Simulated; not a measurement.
## Geometry relaxation of PtSe2 (part 1 of 2)

- system: PtSe2 (P-3m1, 3 atoms in the cell)
- method: DFT PBE+D3(BJ), scalar-relativistic, plane waves, PAW, no spin polarisation

The structure derives from an entry of the Crystallography Open Database. It belongs to a series of runs on one base structure; here: relaxed at 50 GPa.

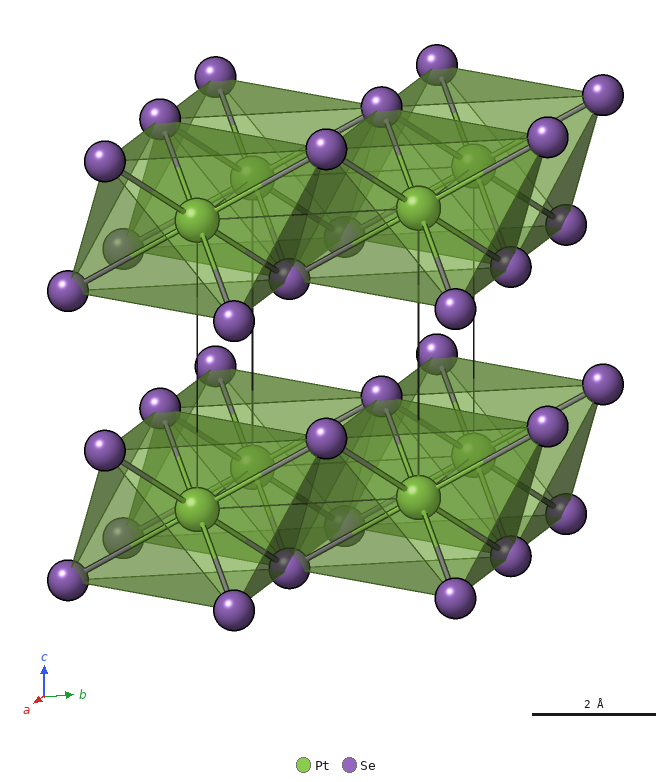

*The starting structure (polyhedral view of the cell of the calculation, seen slightly off an axis; polyhedra are completed across the faces of the cell).*

Results in brief

```tsv
quantity	value
outcome	converged
space group (tolerance 0.01 Å)	P-3m1 (164)
electrons treated	50
free energy	−23462.0835 eV
Fermi energy	20.223 eV
gap on the k-point mesh	none (metallic)
pressure	50.00 GPa
final volume	44.27 Å³
largest force (length of the vector) at the end	under 0.001 eV/Å
final cell	a = 3.575 Å, b = 3.575 Å, c = 4.000 Å, α = 90.00°, β = 90.00°, γ = 120.00°
hardware	1 thread of Intel Xeon @ 2.70GHz, 189 GiB of memory available, shared host
wall time	3.3 min
peak memory	0.55 GiB
```

Results for this metal are sensitive to the k-point mesh. Spin–orbit coupling is left out, which matters for Pt. The cell was relaxed to the target pressure of the input; what is minimised is then the enthalpy E + pV.

Input
```yaml
crystal:
  lattice:
    - [3.7719619701, 0.0, 0.0]
    - [-1.8859809851, 3.2666148882, 0.0]
    - [0.0, 0.0, 4.8206041297]
  atoms:
    - { symbol: Pt, position: [0.0, 0.0, 0.0] }
    - { symbol: Se, position: [0.3333333333, 0.6666666667, 0.2657851325] }
    - { symbol: Se, position: [0.6666666667, 0.3333333333, 0.7342148675] }
basis:
  ecutwfc: 420
kpoints:
  mp_grid: { grid: [12, 12, 10] }
hamiltonian:
  xc: pbe
  dispersion: d3bj
scf:
  occupations: { method: fermi_dirac, width: 0.15 }
output:
  forces: true
  stress: true
  eigenvalues: true
  write_density: true
  write_potential: true
  elf: true
  volumetric_format: npy
relax:
  adjacent_minimum: "off"
  f_tol: 0.001
  max_steps: 60
  cell: { stress_tol: 0.02, p_target: 50.0 }
```

Command:
```bash
dft run input.yaml --threads 1 --pin off --max-ram 3072MiB --backend cpu --events-out ev --progress --plain --runs-dir out
```

The program's output
```
band count auto-derived: 31 (N_el = 50.0; filled up to band 25; 30 by the electrons, moments and atoms)
Engine: dft, x86_64-unknown-linux-gnu
Pseudopotentials: kind: paw
Pseudopotential: Pt, paw, valence charge 18, recommended cutoff 420 eV (normal), Pt.paw
Pseudopotential: Se, paw, valence charge 16, recommended cutoff 420 eV (normal), Se.paw
Functional definition: PBE
  parameter kappa = 0.804
  parameter beta = 0.06672455060314922
  exchange = pbe_x(kappa = kappa, mu = beta*pi^2/3)
  correlation = pbe_c(beta = beta)
Crystal: 3 atoms, lattice volume = 59.397 Å³
Basis set: ecut = 420 eV, 1169 PW (Γ), exchange–correlation on 54×54×72 points (8 copies of the dense FFT grid, shifted against one another)
Bands: 31, of which v1, the nominal top of the filled ones, is band 25 counted from 1 (24 counted from 0)
Symmetry: 12 space group operations
Space group: P-3m1 (ITA 164), of the structure as read, at distance tolerance 3.9e-5 Å
k-points: 162 of 1440
Non-local potential: Pt, projectors of the file, l = 0: 3, l = 1: 2, l = 2: 2, l = 3: 1
Non-local potential: Se, projectors of the file, l = 0: 2, l = 1: 2, l = 2: 3, l = 3: 1
PAW form: soft (Blöchl's): semilocal exchange-correlation on the pseudo side does not see the compensation charge
PAW one-centre angular grid: Pt, 590 points (default); XC on 64 Gauss nodes
PAW one-centre angular grid: Se, 590 points (default); XC on 64 Gauss nodes
Initial density: superposition of atomic densities (neutral atoms: chi_scale 0, normalization atom), corrected by the library's trained network
Initial wavefunctions: pseudopotential atomic-orbital guess
Functional: x = pbe(κ = 0.804, μ = 0.2195149727645171), c = pbe(β = 0.06672455060314922)
SCF iter   1: F=—  HF=-23463.759248 eV  |F-HF|=—  |Δ(HF+E_count)|=         —  Δρ=2.30e-3  dr2=2.36e-3  ethr=1.77e-3  ⟨swp⟩=5.2  Hψ=19147  notcnv=0
preconditioner: auto → LDOS  [metal: Δε(μ)=0.052 eV  Ē_g=10.772 eV  σ=0.150 eV  W_gap=0.09  n_scr=22 (ndim 8)  ℏωp=22.6 eV  f_vac=0.022  D(μ)=0.74/eV (n_scr^D=2)  β→1.0]
SCF iter   2: F=—  HF=-23463.761324 eV  |F-HF|=—  |Δ(HF+E_count)|=   2.08e-3  Δρ=1.17e-3  dr2=1.10e-3  ethr=4.72e-6  ⟨swp⟩=2.0  Hψ=8945  notcnv=0
SCF iter   3: F=—  HF=-23463.761089 eV  |F-HF|=—  |Δ(HF+E_count)|=   2.35e-4  Δρ=2.37e-4  dr2=2.88e-5  ethr=2.19e-6  ⟨swp⟩=2.0  Hψ=6477  notcnv=0
SCF iter   4: F=—  HF=-23463.761077 eV  |F-HF|=—  |Δ(HF+E_count)|=   1.19e-5  Δρ=4.42e-5  dr2=1.40e-6  ethr=5.77e-8  ⟨swp⟩=2.0  Hψ=8927  notcnv=0
SCF iter   5: F=—  HF=-23463.761078 eV  |F-HF|=—  |Δ(HF+E_count)|=   5.25e-7  Δρ=1.34e-5  dr2=1.73e-7  ethr=2.80e-9  ⟨swp⟩=2.0  Hψ=6840  notcnv=0
SCF iter   6: F=-23463.761078 eV  HF=-23463.761078 eV  |F-HF|=3.09e-9  |Δ(HF+E_count)|=   5.54e-9  Δρ=2.79e-6  dr2=3.32e-9  ethr=2.00e-10  ⟨swp⟩=8.0  Hψ=30068  notcnv=0
SCF 1 converged in 6 iterations: F = -23463.761078 eV  dr2 = 3.32e-9
  greatest PAW one-centre occupation: 1.000 electrons in one spin orbital (limit 2), on the Pt atom at site 0 (counted from 0), in its partial waves of l = 0
relax step   1: F+E_penalty+E_count = -23463.76107784 eV  Δ(F+E_penalty+E_count) = +0.000e0 eV  max|allowed force component| = 1.553e-4 eV/Å  Δτ_max = 0.0000 Å  P = -0.002 GPa  Ω = 59.397 Å³  (6 SCF iters, dr2 threshold 1.00e-7 eV, accepted)
Crystal: 3 atoms, lattice volume = 51.436 Å³
Basis set: ecut = 420 eV, 999 PW (Γ), exchange–correlation on 54×54×72 points (8 copies of the dense FFT grid, shifted against one another)
Initial density: handed on by an earlier stage of this run
Initial wavefunctions: those handed on with the density
iter 1 solved again at ethr=7.24e-5 eV; its pass at ethr=3.10e-3 eV (dr2=3.62e-2 eV) is discarded
SCF iter   1: F=—  HF=-23463.309773 eV  |F-HF|=—  |Δ(HF+E_count)|=         —  Δρ=9.19e-3  dr2=3.70e-2  ethr=7.24e-5  ⟨swp⟩=1.3  Hψ=24254  notcnv=0
preconditioner: auto → Kerker (q_TF=auto, 2.715 Å⁻¹)  [metal: Δε(μ)=0.084 eV  Ē_g=11.715 eV  σ=0.150 eV  W_gap=0.14  n_scr=20 (ndim 8)  ℏωp=24.3 eV  f_vac=0.003  D(μ)=0.64/eV (n_scr^D=2)]
SCF iter   2: F=—  HF=-23463.305254 eV  |F-HF|=—  |Δ(HF+E_count)|=   4.52e-3  Δρ=4.61e-3  dr2=5.71e-3  ethr=7.24e-5  ⟨swp⟩=2.2  Hψ=6453  notcnv=0
SCF iter   3: F=—  HF=-23463.305812 eV  |F-HF|=—  |Δ(HF+E_count)|=   5.57e-4  Δρ=1.84e-3  dr2=1.27e-3  ethr=1.14e-5  ⟨swp⟩=1.0  Hψ=5149  notcnv=0
SCF iter   4: F=—  HF=-23463.306058 eV  |F-HF|=—  |Δ(HF+E_count)|=   2.47e-4  Δρ=4.82e-4  dr2=1.36e-4  ethr=2.55e-6  ⟨swp⟩=2.9  Hψ=9217  notcnv=0
SCF iter   5: F=—  HF=-23463.306110 eV  |F-HF|=—  |Δ(HF+E_count)|=   5.16e-5  Δρ=2.54e-4  dr2=4.07e-5  ethr=2.73e-7  ⟨swp⟩=2.0  Hψ=7778  notcnv=0
SCF iter   6: F=—  HF=-23463.306133 eV  |F-HF|=—  |Δ(HF+E_count)|=   2.30e-5  Δρ=5.82e-5  dr2=2.38e-6  ethr=8.14e-8  ⟨swp⟩=2.0  Hψ=6813  notcnv=0
SCF iter   7: F=-23463.306134 eV  HF=-23463.306134 eV  |F-HF|=7.76e-8  |Δ(HF+E_count)|=   8.45e-7  Δρ=1.33e-5  dr2=1.78e-7  ethr=6.00e-10  ⟨swp⟩=6.3  Hψ=35053  notcnv=0
SCF 2 converged in 7 iterations: F = -23463.306134 eV  dr2 = 1.78e-7
relax step   2: F+E_penalty+E_count = -23463.30613383 eV  Δ(F+E_penalty+E_count) = +4.549e-1 eV  max|allowed force component| = 1.278e0 eV/Å  Δτ_max = 0.0332 Å  P = +22.911 GPa  Ω = 51.436 Å³  energy of the carried Pulay correction = +1.740e-3 eV  (7 SCF iters, dr2 threshold 3.00e-7 eV, accepted)
Crystal: 3 atoms, lattice volume = 46.238 Å³
Basis set: ecut = 420 eV, 921 PW (Γ), exchange–correlation on 54×54×72 points (8 copies of the dense FFT grid, shifted against one another)
iter 1 solved again at ethr=3.16e-5 eV; its pass at ethr=3.10e-3 eV (dr2=1.58e-2 eV) is discarded
SCF iter   1: F=—  HF=-23462.518608 eV  |F-HF|=—  |Δ(HF+E_count)|=         —  Δρ=8.29e-3  dr2=1.50e-2  ethr=3.16e-5  ⟨swp⟩=2.5  Hψ=28509  notcnv=0
preconditioner: auto → Kerker (q_TF=auto, 2.764 Å⁻¹)  [metal: Δε(μ)=0.046 eV  Ē_g=12.318 eV  σ=0.150 eV  W_gap=0.08  n_scr=20 (ndim 8)  ℏωp=25.6 eV  f_vac=0.000  D(μ)=0.64/eV (n_scr^D=2)]
SCF iter   2: F=—  HF=-23462.517431 eV  |F-HF|=—  |Δ(HF+E_count)|=   1.18e-3  Δρ=4.71e-3  dr2=5.02e-3  ethr=3.00e-5  ⟨swp⟩=1.0  Hψ=5022  notcnv=0
SCF iter   3: F=—  HF=-23462.517541 eV  |F-HF|=—  |Δ(HF+E_count)|=   1.11e-4  Δρ=6.11e-4  dr2=1.41e-4  ethr=1.00e-5  ⟨swp⟩=2.9  Hψ=9440  notcnv=0
SCF iter   4: F=—  HF=-23462.517530 eV  |F-HF|=—  |Δ(HF+E_count)|=   1.14e-5  Δρ=3.66e-4  dr2=5.41e-5  ethr=2.83e-7  ⟨swp⟩=2.0  Hψ=8424  notcnv=0
SCF iter   5: F=—  HF=-23462.517561 eV  |F-HF|=—  |Δ(HF+E_count)|=   3.11e-5  Δρ=1.35e-4  dr2=9.45e-6  ethr=1.08e-7  ⟨swp⟩=2.0  Hψ=6511  notcnv=0
SCF iter   6: F=—  HF=-23462.517564 eV  |F-HF|=—  |Δ(HF+E_count)|=   3.35e-6  Δρ=4.38e-5  dr2=1.72e-6  ethr=1.89e-8  ⟨swp⟩=2.0  Hψ=6657  notcnv=0
SCF iter   7: F=-23462.517564 eV  HF=-23462.517565 eV  |F-HF|=3.48e-8  |Δ(HF+E_count)|=   2.05e-7  Δρ=1.18e-5  dr2=8.59e-8  ethr=6.00e-10  ⟨swp⟩=6.1  Hψ=33142  notcnv=0
SCF 3 converged in 7 iterations: F = -23462.517564 eV  dr2 = 8.59e-8
relax step   3: F+E_penalty+E_count = -23462.51756448 eV  Δ(F+E_penalty+E_count) = +7.886e-1 eV  max|allowed force component| = 9.763e-1 eV/Å  Δτ_max = 0.0925 Å  P = +42.810 GPa  Ω = 46.238 Å³  energy of the carried Pulay correction = +3.008e-3 eV  (7 SCF iters, dr2 threshold 3.00e-7 eV, accepted)
Crystal: 3 atoms, lattice volume = 43.873 Å³
Basis set: ecut = 420 eV, 835 PW (Γ), exchange–correlation on 54×54×72 points (8 copies of the dense FFT grid, shifted against one another)
iter 1 solved again at ethr=1.64e-5 eV; its pass at ethr=3.10e-3 eV (dr2=8.19e-3 eV) is discarded
SCF iter   1: F=—  HF=-23461.937208 eV  |F-HF|=—  |Δ(HF+E_count)|=         —  Δρ=5.83e-3  dr2=8.19e-3  ethr=1.64e-5  ⟨swp⟩=2.0  Hψ=28399  notcnv=0
preconditioner: auto → Kerker (q_TF=auto, 2.788 Å⁻¹)  [metal: Δε(μ)=0.020 eV  Ē_g=12.574 eV  σ=0.150 eV  W_gap=0.03  n_scr=20 (ndim 8)  ℏωp=26.3 eV  f_vac=0.000  D(μ)=0.46/eV (n_scr^D=0)]
SCF iter   2: F=—  HF=-23461.936620 eV  |F-HF|=—  |Δ(HF+E_count)|=   5.88e-4  Δρ=3.05e-3  dr2=1.80e-3  ethr=1.64e-5  ⟨swp⟩=1.1  Hψ=5066  notcnv=0
SCF iter   3: F=—  HF=-23461.936765 eV  |F-HF|=—  |Δ(HF+E_count)|=   1.45e-4  Δρ=6.35e-4  dr2=8.61e-5  ethr=3.61e-6  ⟨swp⟩=2.6  Hψ=8324  notcnv=0
SCF iter   4: F=—  HF=-23461.936809 eV  |F-HF|=—  |Δ(HF+E_count)|=   4.35e-5  Δρ=1.50e-4  dr2=7.83e-6  ethr=1.72e-7  ⟨swp⟩=2.0  Hψ=8434  notcnv=0
SCF iter   5: F=—  HF=-23461.936808 eV  |F-HF|=—  |Δ(HF+E_count)|=   2.42e-7  Δρ=3.06e-5  dr2=5.96e-7  ethr=1.57e-8  ⟨swp⟩=2.3  Hψ=8208  notcnv=0
SCF iter   6: F=-23461.936808 eV  HF=-23461.936808 eV  |F-HF|=1.72e-7  |Δ(HF+E_count)|=   4.27e-9  Δρ=1.64e-5  dr2=1.74e-7  ethr=6.00e-10  ⟨swp⟩=9.1  Hψ=42623  notcnv=0
SCF 4 converged in 6 iterations: F = -23461.936808 eV  dr2 = 1.74e-7
relax step   4: F+E_penalty+E_count = -23461.93680833 eV  Δ(F+E_penalty+E_count) = +5.808e-1 eV  max|allowed force component| = 3.081e-1 eV/Å  Δτ_max = 0.0687 Å  P = +53.195 GPa  Ω = 43.873 Å³  energy of the carried Pulay correction = +3.608e-3 eV  (6 SCF iters, dr2 threshold 3.00e-7 eV, accepted)
Crystal: 3 atoms, lattice volume = 44.252 Å³
Basis set: ecut = 420 eV, 847 PW (Γ), exchange–correlation on 54×54×72 points (8 copies of the dense FFT grid, shifted against one another)
iter 1 solved again at ethr=6.72e-6 eV; its pass at ethr=3.10e-3 eV (dr2=3.36e-3 eV) is discarded
SCF iter   1: F=—  HF=-23462.080290 eV  |F-HF|=—  |Δ(HF+E_count)|=         —  Δρ=3.44e-3  dr2=3.51e-3  ethr=6.72e-6  ⟨swp⟩=1.7  Hψ=28123  notcnv=0
preconditioner: auto → Kerker (q_TF=auto, 2.784 Å⁻¹)  [metal: Δε(μ)=0.048 eV  Ē_g=12.512 eV  σ=0.150 eV  W_gap=0.08  n_scr=20 (ndim 8)  ℏωp=26.2 eV  f_vac=0.000  D(μ)=0.43/eV (n_scr^D=0)]
SCF iter   2: F=—  HF=-23462.079972 eV  |F-HF|=—  |Δ(HF+E_count)|=   3.18e-4  Δρ=1.92e-3  dr2=1.29e-3  ethr=6.72e-6  ⟨swp⟩=1.0  Hψ=5022  notcnv=0
SCF iter   3: F=—  HF=-23462.079793 eV  |F-HF|=—  |Δ(HF+E_count)|=   1.79e-4  Δρ=3.55e-4  dr2=1.05e-4  ethr=2.58e-6  ⟨swp⟩=2.0  Hψ=6501  notcnv=0
SCF iter   4: F=—  HF=-23462.079787 eV  |F-HF|=—  |Δ(HF+E_count)|=   5.33e-6  Δρ=1.60e-4  dr2=1.57e-5  ethr=2.11e-7  ⟨swp⟩=2.3  Hψ=6828  notcnv=0
SCF iter   5: F=—  HF=-23462.079786 eV  |F-HF|=—  |Δ(HF+E_count)|=   1.06e-6  Δρ=3.78e-5  dr2=7.57e-7  ethr=3.14e-8  ⟨swp⟩=2.2  Hψ=7526  notcnv=0
SCF iter   6: F=-23462.079786 eV  HF=-23462.079786 eV  |F-HF|=1.24e-7  |Δ(HF+E_count)|=   1.71e-7  Δρ=2.16e-5  dr2=1.89e-7  ethr=6.00e-10  ⟨swp⟩=9.6  Hψ=43389  notcnv=0
SCF 5 converged in 6 iterations: F = -23462.079786 eV  dr2 = 1.89e-7
relax step   5: F+E_penalty+E_count = -23462.07978598 eV  Δ(F+E_penalty+E_count) = -1.430e-1 eV  max|allowed force component| = 3.246e-2 eV/Å  Δτ_max = 0.0220 Å  P = +50.390 GPa  Ω = 44.252 Å³  energy of the carried Pulay correction = +3.492e-3 eV  (6 SCF iters, dr2 threshold 3.00e-7 eV, accepted)
Crystal: 3 atoms, lattice volume = 44.242 Å³
iter 1 solved again at ethr=1.05e-6 eV; its pass at ethr=3.10e-3 eV (dr2=5.26e-4 eV) is discarded
SCF iter   1: F=—  HF=-23462.078540 eV  |F-HF|=—  |Δ(HF+E_count)|=         —  Δρ=1.34e-3  dr2=4.37e-4  ethr=1.05e-6  ⟨swp⟩=2.3  Hψ=27935  notcnv=0
preconditioner: auto → Kerker (q_TF=auto, 2.784 Å⁻¹)  [metal: Δε(μ)=0.067 eV  Ē_g=12.513 eV  σ=0.150 eV  W_gap=0.11  n_scr=20 (ndim 8)  ℏωp=26.2 eV  f_vac=0.000  D(μ)=0.43/eV (n_scr^D=0)]
SCF iter   2: F=—  HF=-23462.078513 eV  |F-HF|=—  |Δ(HF+E_count)|=   2.74e-5  Δρ=7.63e-4  dr2=1.87e-4  ethr=8.75e-7  ⟨swp⟩=1.0  Hψ=5022  notcnv=0
SCF iter   3: F=—  HF=-23462.078486 eV  |F-HF|=—  |Δ(HF+E_count)|=   2.66e-5  Δρ=1.31e-4  dr2=1.17e-5  ethr=3.73e-7  ⟨swp⟩=2.0  Hψ=6455  notcnv=0
SCF iter   4: F=—  HF=-23462.078486 eV  |F-HF|=—  |Δ(HF+E_count)|=   2.77e-7  Δρ=4.67e-5  dr2=1.47e-6  ethr=2.35e-8  ⟨swp⟩=2.4  Hψ=7497  notcnv=0
SCF iter   5: F=-23462.078486 eV  HF=-23462.078486 eV  |F-HF|=4.17e-9  |Δ(HF+E_count)|=   6.92e-8  Δρ=1.30e-5  dr2=6.75e-8  ethr=6.00e-10  ⟨swp⟩=9.8  Hψ=39760  notcnv=0
SCF 6 converged in 5 iterations: F = -23462.078486 eV  dr2 = 6.75e-8
  Residual-converged pass: ⟨swp⟩=1.0  Hψ=5670  notcnv=0  max |occ|·‖R‖ = 7.0e-9 eV (tolerance 1.0e-8 eV)  dr2=6.75e-8  dr2_onsite=7.13e-9  max |Δocc| = 4.0e-11
relax step   6: F+E_penalty+E_count = -23462.07848577 eV  Δ(F+E_penalty+E_count) = +1.300e-3 eV  max|allowed force component| = 1.355e-3 eV/Å  Δτ_max = 0.0048 Å  P = +50.178 GPa  Ω = 44.242 Å³  energy of the carried Pulay correction = +3.488e-3 eV  (5 SCF iters, dr2 threshold 3.00e-7 eV, accepted)
Crystal: 3 atoms, lattice volume = 44.272 Å³
iter 1 solved again at ethr=1.35e-9 eV; its pass at ethr=3.10e-3 eV (dr2=6.74e-7 eV) is discarded
SCF iter   1: F=—  HF=-23462.087783 eV  |F-HF|=—  |Δ(HF+E_count)|=         —  Δρ=4.85e-5  dr2=4.47e-7  ethr=1.35e-9  ⟨swp⟩=3.0  Hψ=26987  notcnv=0
preconditioner: auto → Kerker (q_TF=auto, 2.784 Å⁻¹)  [metal: Δε(μ)=0.071 eV  Ē_g=12.509 eV  σ=0.150 eV  W_gap=0.12  n_scr=20 (ndim 8)  ℏωp=26.2 eV  f_vac=0.000  D(μ)=0.43/eV (n_scr^D=0)]
SCF iter   2: F=—  HF=-23462.087783 eV  |F-HF|=—  |Δ(HF+E_count)|=   1.86e-7  Δρ=2.86e-5  dr2=1.30e-7  ethr=8.94e-10  ⟨swp⟩=2.0  Hψ=8431  notcnv=0
SCF iter   3: F=-23462.087784 eV  HF=-23462.087784 eV  |F-HF|=2.58e-9  |Δ(HF+E_count)|=   4.82e-8  Δρ=7.41e-6  dr2=1.62e-8  ethr=1.82e-10  ⟨swp⟩=8.0  Hψ=33926  notcnv=0
SCF 7 converged in 3 iterations: F = -23462.087784 eV  dr2 = 1.62e-8
relax step   7: F+E_penalty+E_count = -23462.08778350 eV  Δ(F+E_penalty+E_count) = -9.298e-3 eV  max|allowed force component| = 4.370e-4 eV/Å  Δτ_max = 0.0002 Å  P = +49.978 GPa  Ω = 44.272 Å³  energy of the carried Pulay correction = +3.480e-3 eV  (3 SCF iters, dr2 threshold 9.10e-8 eV, accepted)
Crystal: 3 atoms, lattice volume = 44.269 Å³
iter 1 solved again at ethr=2.52e-11 eV; its pass at ethr=3.10e-3 eV (dr2=1.26e-8 eV) is discarded
SCF iter   1: F=—  HF=-23462.086763 eV  |F-HF|=—  |Δ(HF+E_count)|=         —  Δρ=4.81e-6  dr2=9.07e-9  ethr=2.52e-11  ⟨swp⟩=3.1  Hψ=26752  notcnv=0
SCF iter   2: F=—  HF=-23462.086764 eV  |F-HF|=—  |Δ(HF+E_count)|=   1.57e-7  Δρ=3.13e-6  dr2=3.70e-9  ethr=1.81e-11  ⟨swp⟩=2.1  Hψ=8421  notcnv=0
SCF iter   3: F=-23462.086764 eV  HF=-23462.086764 eV  |F-HF|=7.28e-12  |Δ(HF+E_count)|=   1.36e-9  Δρ=1.22e-6  dr2=7.15e-10  ethr=2.56e-12  ⟨swp⟩=5.1  Hψ=27673  notcnv=0
SCF 8 converged in 3 iterations: F = -23462.086764 eV  dr2 = 7.15e-10
```
